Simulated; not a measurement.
# Which band structure is which?

CuCl and CuI in one structure type (F4̄3m), both from a PBEsol calculation by the program. They differ in one element alone, Cl and I, which stand in one column of the periodic table. Each panel has its zero at its own valence-band top.

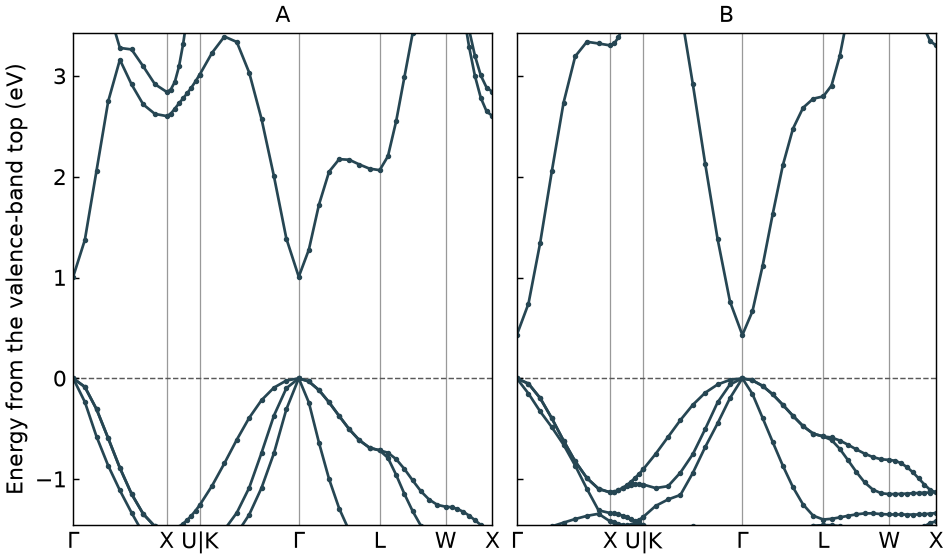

**Which panel shows which compound? The gap rises down the column in these runs.**

A is CuI and B is CuCl.

| compound | a (Å) | gap on the path (eV) | kind | valence top | conduction bottom |
| --- | --- | --- | --- | --- | --- |
| CuCl | 5.41 | 0.43 | direct | Γ | Γ |
| CuI | 6.06 | 1.01 | direct | Γ | Γ |

Both gaps are direct on this path. Spin–orbit coupling is left out, which matters most for the heaviest of them.

Wall times of the underlying runs (PBEsol, 2 atoms, cutoff 420 eV), all on 4 threads of Arm Neoverse V2, shared host:

| run | formula | k-mesh | dense mesh | wall time |
| --- | --- | --- | --- | --- |
| SCF | CuCl | 12×12×12 | – | 1.5 s |
| SCF, dense-mesh levels and bands, from a saved state | CuCl | 12×12×12 | 16×16×16 | 3.4 s |
| SCF | CuI | 8×8×8 | – | 1.2 s |
| SCF, dense-mesh levels and bands, from a saved state | CuI | 8×8×8 | 16×16×16 | 5.2 s |
